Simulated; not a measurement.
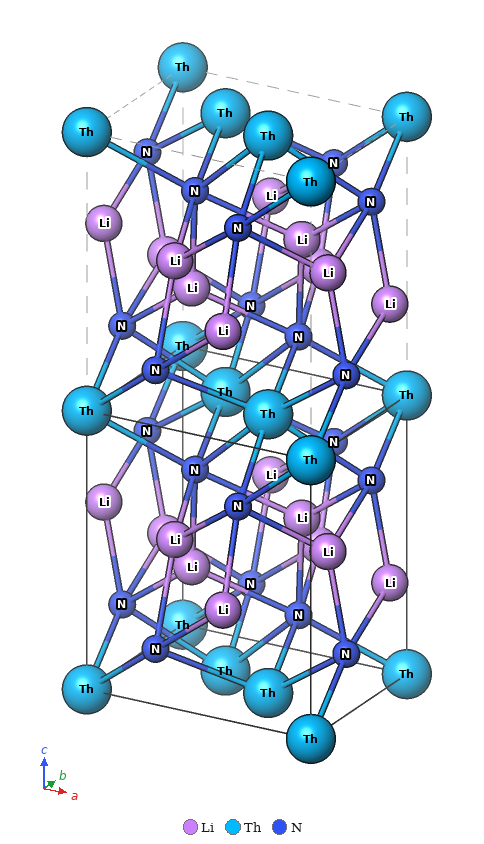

Crystal structure, ball-and-stick style, seen slightly off an axis. The drawing covers 1×1×2 cells, and the solid lines enclose one unit cell. Cell: a = 6.398 Å, b = 6.398 Å, c = 5.547 Å, α = 90.00°, β = 90.00°, γ = 120.00°.

The solid is Li$_{2}$ThN$_{2}$. No point symmetry survives, so the space group is P1. It is a distorted form of a primitive hexagonal structure, space group P-3m1 (No. 164) within 0.60 Å: CaAl₂Si₂ type. Cell content: 6 Li, 3 Th, 6 N, that is 3 formula units. Around each Th lie six N in a distorted octahedral arrangement at about 2.4 to 2.5 Å. The neighbours of N are three Li and three Th (about 2.0 to 2.4 Å to Li, 2.4 to 2.5 Å to Th). With all bonds counted the structure is a three-dimensional framework. Leaving out the bonds to Li, what remains is ThN2 layers parallel to (001).

Provenance: a structure as deposited in the Crystallography Open Database. The cell was then strained or its atoms displaced on purpose. It was run through an electronic-structure code as a DFT input.

At this level of theory the cell isn't at rest (forces up to 1.0 eV/Å), so its distances can differ from those at equilibrium, the more so the softer the solid.

Time and hardware: the run behind this (15 atoms in its input) took 32 s of wall time on one thread (processor not recorded). The command was `dft run input.yaml --threads 1 --pin off --max-ram 3072MiB --backend cpu --events-out ev --progress --plain --runs-dir out`. The program was a development build.
